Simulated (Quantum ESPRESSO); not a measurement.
# Bands by layer and vacuum level of monolayer T-TiTe2, part 3 of 7

How far below the vacuum do the levels of monolayer T-TiTe2 lie, and where along the normal do they sit? Spin–orbit coupling is left out of the bands unless a step names it.

From the literature, measured:
- Band energy, conduction band minimum at M against Fermi level: -0.08 eV (ARPES, 21.2 eV photons; MBE-grown single layer, measured above the CDW transition; Relative to Fermi level, so depends on doping and substrate charge transfer; telluride end of the alloy series). “Controlling the Charge Density Wave Transition in Single-Layer TiTe2xSe2(1–x) Alloys by Band Gap Engineering”, 2023, pmc:10786161.

Quantum ESPRESSO 7.5; DFT, PBEsol, plane waves, ultrasoft GBRV pseudopotentials, scalar-relativistic.

So far. Step 2 (The crystal that the slab is cut from: self-consistent …): The run ends at a pressure of -2.23 GPa, with forces up to 0.10 eV/Å.

### Step 4. Projected DOS and spectra

projwfc.x splits the states by atom and shell, which the spectra need, since each shell has its own cross section.

The input, projwfc.in:

```
&projwfc
  prefix = 'pes'
  outdir = './tmp'
  filpdos = 'pes'
  ngauss = 0
  degauss = 0.00735
  DeltaE = 0.05
  Emin = -22.13
  Emax = 19.87
/
```

On the command line:

```console
> OMP_NUM_THREADS=1 mpirun -n 4 projwfc.x -nk 4 -in projwfc.in > projwfc.out
```

The program printed:

```text
[banner, memory and clock lines left out]
Program PROJWFC v.7.5 starts

          URL

     ./tmp/pes.save/

     IMPORTANT: XC functional enforced from input :
     Exchange-correlation= PBESOL
                           (   1   4  10   8   0   0   0)
     Any further DFT definition will be discarded
     Please, verify this is what you really want

     G-vector sticks info

     Check: negative core charge=   -0.000001

     negative rho (up, down):  1.071E-03 0.000E+00

     Gaussian broadening (read from input): ngauss,degauss=   0    0.007350

     Calling projwave ....

  Problem Sizes
  natomwfc =           18
  nbnd     =           24
  nkstot   =          100
  npwx     =         2348
  nkb      =           44

     Atomic states used for projection
     (read from pseudopotential files):

     state #   1: atom   1 (Te ), wfc  1 (l=0 m= 1)
     state #   2: atom   1 (Te ), wfc  2 (l=1 m= 1)
     state #   3: atom   1 (Te ), wfc  2 (l=1 m= 2)
     state #   4: atom   1 (Te ), wfc  2 (l=1 m= 3)
     state #   5: atom   2 (Te ), wfc  1 (l=0 m= 1)
     state #   6: atom   2 (Te ), wfc  2 (l=1 m= 1)
     state #   7: atom   2 (Te ), wfc  2 (l=1 m= 2)
     state #   8: atom   2 (Te ), wfc  2 (l=1 m= 3)
     state #   9: atom   3 (Ti ), wfc  1 (l=0 m= 1)
     state #  10: atom   3 (Ti ), wfc  2 (l=1 m= 1)
     state #  11: atom   3 (Ti ), wfc  2 (l=1 m= 2)
     state #  12: atom   3 (Ti ), wfc  2 (l=1 m= 3)
     state #  13: atom   3 (Ti ), wfc  3 (l=0 m= 1)
     state #  14: atom   3 (Ti ), wfc  4 (l=2 m= 1)
     state #  15: atom   3 (Ti ), wfc  4 (l=2 m= 2)
     state #  16: atom   3 (Ti ), wfc  4 (l=2 m= 3)
     state #  17: atom   3 (Ti ), wfc  4 (l=2 m= 4)
     state #  18: atom   3 (Ti ), wfc  4 (l=2 m= 5)

 k =   0.0000000000  0.0000000000  0.0000000000
==== e(   1) =   -49.40535 eV ====
     psi = 0.983*[#   9]+0.006*[#   2]+0.006*[#   6]+0.002*[#   1]+0.002*[#   5]

    |psi|^2 = 1.000
==== e(   2) =   -25.76204 eV ====
     psi = 0.499*[#  11]+0.499*[#  12]
    |psi|^2 = 0.999
==== e(   3) =   -25.76204 eV ====
     psi = 0.499*[#  11]+0.499*[#  12]
    |psi|^2 = 0.999
==== e(   4) =   -25.72253 eV ====
     psi = 0.992*[#  10]+0.002*[#   1]+0.002*[#   5]+0.002*[#   2]+0.002*[#   6]

    |psi|^2 = 0.999
==== e(   5) =    -4.60138 eV ====
     psi = 0.359*[#   1]+0.359*[#   5]+0.277*[#  13]+0.003*[#   9]
    |psi|^2 = 1.000
==== e(   6) =    -3.09511 eV ====
     psi = 0.491*[#   1]+0.491*[#   5]+0.005*[#  10]+0.004*[#   2]+0.004*[#   6]

    |psi|^2 = 0.996
==== e(   7) =     2.57798 eV ====
     psi = 0.403*[#   2]+0.403*[#   6]+0.099*[#  13]+0.052*[#  14]+0.015*[#   1]
          +0.015*[#   5]+0.010*[#   9]
    |psi|^2 = 0.996
==== e(   8) =     6.16898 eV ====
     psi = 0.192*[#  17]+0.192*[#  18]+0.113*[#   3]+0.113*[#   4]+0.113*[#   7]
          +0.113*[#   8]+0.072*[#  15]+0.072*[#  16]
    |psi|^2 = 0.980
==== e(   9) =     6.16898 eV ====
     psi = 0.192*[#  17]+0.192*[#  18]+0.113*[#   3]+0.113*[#   4]+0.113*[#   7]
          +0.113*[#   8]+0.072*[#  15]+0.072*[#  16]
    |psi|^2 = 0.980
==== e(  10) =     8.17342 eV ====
     psi = 0.865*[#  14]+0.028*[#   2]+0.028*[#   6]
    |psi|^2 = 0.923
==== e(  11) =     8.23935 eV ====
     psi = 0.328*[#  15]+0.328*[#  16]+0.146*[#  17]+0.146*[#  18]
    |psi|^2 = 0.950
==== e(  12) =     8.23935 eV ====
     psi = 0.328*[#  15]+0.328*[#  16]+0.146*[#  17]+0.146*[#  18]
    |psi|^2 = 0.950
==== e(  13) =     8.41183 eV ====
     psi = 0.490*[#   2]+0.490*[#   6]+0.005*[#   1]+0.005*[#   5]+0.003*[#  10]

    |psi|^2 = 0.992
==== e(  14) =     8.90701 eV ====
     psi = 0.246*[#   3]+0.246*[#   4]+0.246*[#   7]+0.246*[#   8]
    |psi|^2 = 0.986
==== e(  15) =     8.90701 eV ====
     psi = 0.246*[#   3]+0.246*[#   4]+0.246*[#   7]+0.246*[#   8]
    |psi|^2 = 0.986
==== e(  16) =    10.89279 eV ====
     psi = 0.139*[#  17]+0.139*[#  18]+0.135*[#   3]+0.135*[#   4]+0.135*[#   7]
          +0.135*[#   8]+0.075*[#  15]+0.075*[#  16]
    |psi|^2 = 0.968
[...]
psi = 0.139*[#  17]+0.139*[#  18]+0.135*[#   3]+0.135*[#   4]+0.135*[#   7]
          +0.135*[#   8]+0.075*[#  15]+0.075*[#  16]
[...]
psi = 0.002*[#   1]+0.002*[#   5]
[...]
psi = 0.542*[#  13]+0.109*[#   1]+0.109*[#   5]+0.054*[#   2]+0.054*[#   6]
          +0.006*[#  14]+0.002*[#   9]
[...]
psi = 0.002*[#   3]+0.002*[#   4]+0.002*[#   7]+0.002*[#   8]
[...]
psi = 0.002*[#   3]+0.002*[#   4]+0.002*[#   7]+0.002*[#   8]
[...]
psi = 0.067*[#  14]
[...]
psi = 0.021*[#  15]+0.021*[#  16]+0.001*[#   3]+0.001*[#   4]+0.001*[#   7]
          +0.001*[#   8]+0.001*[#  17]+0.001*[#  18]
[...]
psi = 0.021*[#  15]+0.021*[#  16]+0.001*[#   3]+0.001*[#   4]+0.001*[#   7]
          +0.001*[#   8]+0.001*[#  17]+0.001*[#  18]
[...]
k =   0.0000000000  0.0000000000  0.0968759618
[...]
psi = 0.983*[#   9]+0.007*[#   2]+0.007*[#   6]+0.001*[#   1]+0.001*[#   5]

[...]
psi = 0.499*[#  11]+0.499*[#  12]
[...]
psi = 0.499*[#  11]+0.499*[#  12]
[...]
psi = 0.992*[#  10]+0.002*[#   1]+0.002*[#   5]+0.002*[#   2]+0.002*[#   6]

[...]
psi = 0.362*[#   1]+0.362*[#   5]+0.263*[#  13]+0.004*[#   2]+0.004*[#   6]
          +0.004*[#   9]
[...]
psi = 0.478*[#   1]+0.478*[#   5]+0.013*[#  13]+0.011*[#   2]+0.011*[#   6]
          +0.005*[#  10]
[...]
+0.026*[#   5]+0.009*[#   9]
[...]
+0.111*[#   8]+0.074*[#  15]+0.074*[#  16]
[...]
+0.111*[#   8]+0.074*[#  15]+0.074*[#  16]
[...]
+0.005*[#  13]+0.002*[#  10]
[...]
psi = 0.326*[#  15]+0.326*[#  16]+0.146*[#  17]+0.146*[#  18]
[...]
psi = 0.326*[#  15]+0.326*[#  16]+0.146*[#  17]+0.146*[#  18]
[...]
+0.015*[#   5]+0.001*[#   9]
[...]
+0.002*[#  18]
[...]
+0.002*[#  18]
[...]
+0.135*[#  18]+0.076*[#  15]+0.076*[#  16]
[...]
+0.135*[#  18]+0.076*[#  15]+0.076*[#  16]
[...]
psi = 0.002*[#   1]+0.002*[#   5]+0.002*[#  13]
[...]
+0.003*[#   9]
[...]
+0.001*[#  18]
[...]
+0.001*[#  18]
[...]
psi = 0.010*[#  15]+0.010*[#  16]
[...]
k =   0.0000000000  0.0962250449  0.1937519237
[...]
psi = 0.498*[#  11]+0.498*[#  12]
[...]
psi = 0.499*[#  11]+0.499*[#  12]
[...]
+0.045*[#  16]+0.016*[#   1]+0.016*[#   5]+0.012*[#  13]
[...]
+0.011*[#   1]+0.011*[#   5]+0.001*[#   2]+0.001*[#   6]
[...]
+0.015*[#   2]+0.015*[#   6]+0.014*[#   1]+0.014*[#   5]
[...]
+0.018*[#  18]+0.005*[#  13]+0.003*[#   1]+0.003*[#   5]
[...]
+0.005*[#  13]+0.003*[#  14]+0.002*[#   2]+0.002*[#   6]
[...]
+0.003*[#  15]+0.003*[#  16]+0.001*[#   1]+0.001*[#   5]
[...]
k =   0.0000000000  0.0962250449 -0.2906278855
[...]
psi = 0.992*[#  10]+0.002*[#   1]+0.002*[#   5]
[...]
+0.003*[#   3]+0.003*[#   4]+0.003*[#   7]+0.003*[#   8]
[...]
+0.012*[#   1]+0.012*[#   5]+0.011*[#   2]+0.011*[#   6]
[...]
+0.014*[#  18]+0.011*[#  13]+0.006*[#   1]+0.006*[#   5]
[...]
k =   0.0000000000  0.1924500897  0.0000000000
[...]
k =   0.0000000000  0.1924500897  0.0968759618
[...]
psi = 0.014*[#  14]+0.002*[#  15]+0.002*[#  16]
[...]
k =   0.0000000000  0.1924500897  0.1937519237
[...]
psi = 0.981*[#   9]+0.007*[#   2]+0.007*[#   6]
[...]
psi = 0.992*[#  10]+0.002*[#   1]+0.002*[#   5]
[...]
k =   0.0000000000  0.1924500897 -0.2906278855
[...]
psi = 0.981*[#   9]+0.007*[#   2]+0.007*[#   6]
[...]
psi = 0.992*[#  10]+0.002*[#   1]+0.002*[#   5]
[...]
k =   0.0000000000  0.2886751346  0.0000000000
[...]
psi = 0.496*[#  11]+0.496*[#  12]+0.002*[#   2]+0.002*[#   6]
[...]
k =   0.0000000000  0.2886751346  0.0968759618
[...]
psi = 0.496*[#  11]+0.496*[#  12]+0.002*[#   2]+0.002*[#   6]
[...]
psi = 0.991*[#  10]+0.001*[#   1]
[...]
psi = 0.002*[#  17]+0.002*[#  18]+0.002*[#  13]+0.002*[#  14]
[...]
k =   0.0000000000  0.2886751346  0.1937519237
[...]
psi = 0.496*[#  11]+0.496*[#  12]+0.002*[#   2]+0.002*[#   6]
[...]
psi = 0.498*[#  11]+0.498*[#  12]
[...]
psi = 0.001*[#   3]+0.001*[#   4]+0.001*[#   7]+0.001*[#   8]
[...]
k =   0.0000000000  0.2886751346 -0.2906278855
[...]
psi = 0.496*[#  11]+0.496*[#  12]+0.002*[#   2]+0.002*[#   6]
[...]
psi = 0.498*[#  11]+0.498*[#  12]
[...]
k =   0.0000000000  0.3849001795  0.0000000000
[...]
psi = 0.498*[#  11]+0.498*[#  12]
[...]
k =   0.0000000000  0.3849001795  0.0968759618
[...]
psi = 0.498*[#  11]+0.498*[#  12]
[...]
psi = 0.002*[#  14]+0.002*[#  15]+0.002*[#  16]
[...]
k =   0.0000000000  0.3849001795  0.1937519237
[...]
psi = 0.498*[#  11]+0.498*[#  12]
[...]
psi = 0.002*[#   3]+0.002*[#   4]+0.002*[#   7]+0.002*[#   8]
[...]
k =   0.0000000000  0.3849001795 -0.2906278855
[...]
psi = 0.498*[#  11]+0.498*[#  12]
[...]
+0.008*[#   3]+0.
[... cut ...]
[...]
k =   0.0000000000  0.4811252243 -0.0968759618
[...]
+0.016*[#   8]+0.011*[#  14]+0.008*[#   1]+0.008*[#   5]
[...]
+0.002*[#   7]+0.002*[#   8]
[...]
+0.003*[#  16]+0.002*[#  14]
[...]
+0.002*[#  13]
[...]
k =   0.0000000000  0.4811252243 -0.1937519237
[...]
+0.001*[#   2]+0.001*[#   6]
[...]
+0.001*[#   5]
[...]
+0.001*[#   8]
[...]
+0.002*[#  18]
[...]
+0.001*[#  14]
[...]
+0.150*[#   8]+0.016*[#  17]+0.016*[#  18]
[...]
+0.002*[#  10]
[...]
+0.003*[#   8]+0.002*[#   1]+0.002*[#   5]+0.002*[#  13]
[...]
+0.012*[#   4]+0.012*[#   7]+0.012*[#   8]
[...]
+0.007*[#   7]+0.007*[#   8]
[...]
+0.019*[#   7]+0.019*[#   8]+0.010*[#   1]+0.010*[#   5]
[...]
+0.103*[#   8]+0.006*[#  17]+0.006*[#  18]
[...]
+0.003*[#  18]+0.001*[#  14]
[...]
+0.007*[#   8]+0.004*[#  14]
[...]
+0.002*[#  13]
[...]
+0.003*[#  16]+0.002*[#  17]+0.002*[#  18]
[...]
+0.002*[#   8]
[...]
k =  -0.0833333333  0.2405626122 -0.0968759618
[...]
+0.001*[#   7]+0.001*[#   8]
[...]
psi = 0.497*[#  11]+0.497*[#  12]+0.001*[#   2]+0.001*[#   6]
[...]
psi = 0.498*[#  11]+0.498*[#  12]
[...]
psi = 0.991*[#  10]+0.001*[#   1]+0.001*[#   5]
[...]
+0.005*[#   8]+0.004*[#  10]+0.002*[#  17]+0.002*[#  18]
[...]
+0.024*[#   6]+0.021*[#  14]+0.002*[#   9]
[...]
+0.002*[#   1]+0.002*[#   5]
    |psi|^2 = 0.979
==== e(  11) =     7.05967 eV ====
     psi = 0.152*[#  15]+0.152*[#  16]+0.111*[#   3]+0.111*[#   4]+0.111*[#   7]
          +0.111*[#   8]+0.056*[#  14]+0.050*[#   2]+0.050*[#   6]+0.020*[#  17]
          +0.020*[#  18]+0.005*[#   1]+0.005*[#   5]+0.003*[#  13]
    |psi|^2 = 0.961
==== e(  12) =     7.55139 eV ====
     psi = 0.242*[#   2]+0.242*[#   6]+0.091*[#  14]+0.064*[#   3]+0.064*[#   4]
          +0.064*[#   7]+0.064*[#   8]+0.045*[#  17]+0.045*[#  18]+0.017*[#  15]
          +0.017*[#  16]+0.006*[#   1]+0.006*[#   5]+0.003*[#  10]
    |psi|^2 = 0.971
==== e(  13) =     8.17900 eV ====
     psi = 0.294*[#  14]+0.173*[#  17]+0.173*[#  18]+0.092*[#  15]+0.092*[#  16]
          +0.025*[#   2]+0.025*[#   6]+0.013*[#   3]+0.013*[#   4]+0.013*[#   7]
          +0.013*[#   8]+0.002*[#   1]+0.002*[#   5]+0.002*[#  13]
    |psi|^2 = 0.933
==== e(  14) =     9.09560 eV ====
     psi = 0.220*[#  17]+0.220*[#  18]+0.121*[#  14]+0.068*[#  15]+0.068*[#  16]
          +0.059*[#   3]+0.059*[#   4]+0.059*[#   7]+0.059*[#   8]+0.009*[#  13]
          +0.007*[#   2]+0.007*[#   6]+0.007*[#   1]+0.007*[#   5]
    |psi|^2 = 0.969
==== e(  15) =     9.34916 eV ====
     psi = 0.251*[#  14]+0.094*[#  15]+0.094*[#  16]+0.077*[#  17]+0.077*[#  18]
          +0.066*[#   3]+0.066*[#   4]+0.066*[#   7]+0.066*[#   8]+0.056*[#   2]
          +0.056*[#   6]+0.002*[#   1]+0.002*[#   5]
    |psi|^2 = 0.976
==== e(  16) =    10.28524 eV ====
     psi = 0.166*[#  15]+0.166*[#  16]+0.109*[#  17]+0.109*[#  18]+0.088*[#   3]
          +0.088*[#   4]+0.088*[#   7]+0.088*[#   8]+0.011*[#  14]+0.009*[#   1]
          +0.009*[#   5]+0.006*[#   2]+0.006*[#   6]
    |psi|^2 = 0.944
==== e(  17) =    10.69998 eV ====
     psi = 0.176*[#  15]+0.176*[#  16]+0.079*[#  17]+0.079*[#  18]+0.070*[#   3]
          +0.070*[#   4]+0.070*[#   7]+0.070*[#   8]+0.069*[#   2]+0.069*[#   6]
          +0.016*[#  14]+0.007*[#   1]+0.007*[#   5]
    |psi|^2 = 0.958
==== e(  18) =    13.83710 eV ====
     psi = 0.211*[#  13]+0.023*[#   2]+0.023*[#   6]+0.015*[#   1]+0.015*[#   5]
          +0.012*[#   3]+0.012*[#   4]+0.012*[#   7]+0.012*[#   8]+0.002*[#  15]
          +0.002*[#  16]+0.002*[#   9]+0.001*[#
```

It took 1.4 s on 4 MPI ranks of AMD EPYC 9R45, shared host.

Numbers from this step:

* zero of energy: Fermi level
* share of occupied states in no projected shell: 0.0166 of the occupied states in the window
* DOS at the Fermi level: 1.292 states/eV/cell

This run's widths, added to any smearing of the DOS itself: Gaussian 0.1 eV, Lorentzian 0.05 eV plus 0.08 an eV of depth. Intensity against binding energy, zero at the Fermi level; values in % of the maximum within 13 eV:

| binding energy (eV) | 21.2 eV | 150 eV | 1486.7 eV | 5414.7 eV | 8047.8 eV |
| --- | --- | --- | --- | --- | --- |
| 0 | 11.7 | 22.3 | 8.43 | 5.79 | 4.67 |
| 2 | 90.5 | 81.9 | 93.9 | 69.0 | 54.9 |
| 4 | 56.4 | 22.9 | 72.1 | 55.1 | 44.4 |
| 6 | 2.36 | 1.39 | 4.06 | 3.49 | 3.05 |
| 8 | 0.645 | 1.34 | 3.97 | 4.22 | 4.12 |
| 10 | 1.40 | 12.2 | 37.3 | 42.0 | 42.0 |
| 12 | - | 8.87 | 28.7 | 31.9 | 31.7 |
| 14 | - | 1.03 | 3.24 | 3.58 | 3.55 |

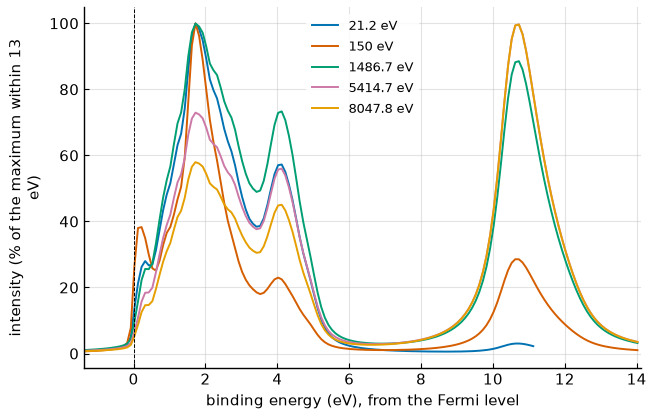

Intensity, plotted against binding energy.

Recipe: projected DOS times atomic cross section and asymmetry factor (linear light, 10° from the polarisation), occupied states only, Fermi edge at 20 K, a Lorentzian width of 0.05 eV growing by 0.08 eV per eV of binding energy, and a resolution of 0.1 eV. Curves are cut 10 eV under the photon energy, above any shell that the free atom's threshold puts out of reach, or at the lower edge of the window: 11.2 eV at 21.2 eV, 14.1 eV at 150 eV, 14.1 eV at 1486.7 eV, 14.1 eV at 5414.7 eV and 14.1 eV at 8047.8 eV. Matrix elements of the solid and inelastic losses aren't modelled, nor non-dipole terms, which matter above 3 keV.

Share of each shell in the spectrum's area (%), by photon energy:

| shell | 21.2 eV | 150 eV | 1486.7 eV | 5414.7 eV | 8047.8 eV |
| --- | --- | --- | --- | --- | --- |
| Te 5s | 0.4 | 21.3 | 37.3 | 48.2 | 54.3 |
| Te 5p | 82.0 | 12.3 | 59.5 | 50.5 | 44.5 |
| Ti 4s | 0.2 | 1.5 | 1.5 | 1.2 | 1.2 |
| Ti 3d | 17.3 | 64.5 | 1.6 | 0.1 | 0.0 |

At the Fermi level the DOS is 1.29 states/eV a cell, and on the broadened curves Ti 3d holds 69 % of the total there.

(Continued in part 4 of 7.)

[Logs are printed without paths, hosts, clocks, repeated set-up lines and the standing remarks that a program may print on its own settings, such as how far it seeks lower states.]

[Hosts, paths, dates, database ids (printed as entryN), source tags and the programs' standing remarks are cut or masked in the printed files.]

[Maps of the electrostatic potential energy from the unnamed code leave out the sawtooth potential of an applied field or a dipole correction, so their vacuum need not be flat; work functions include it.]
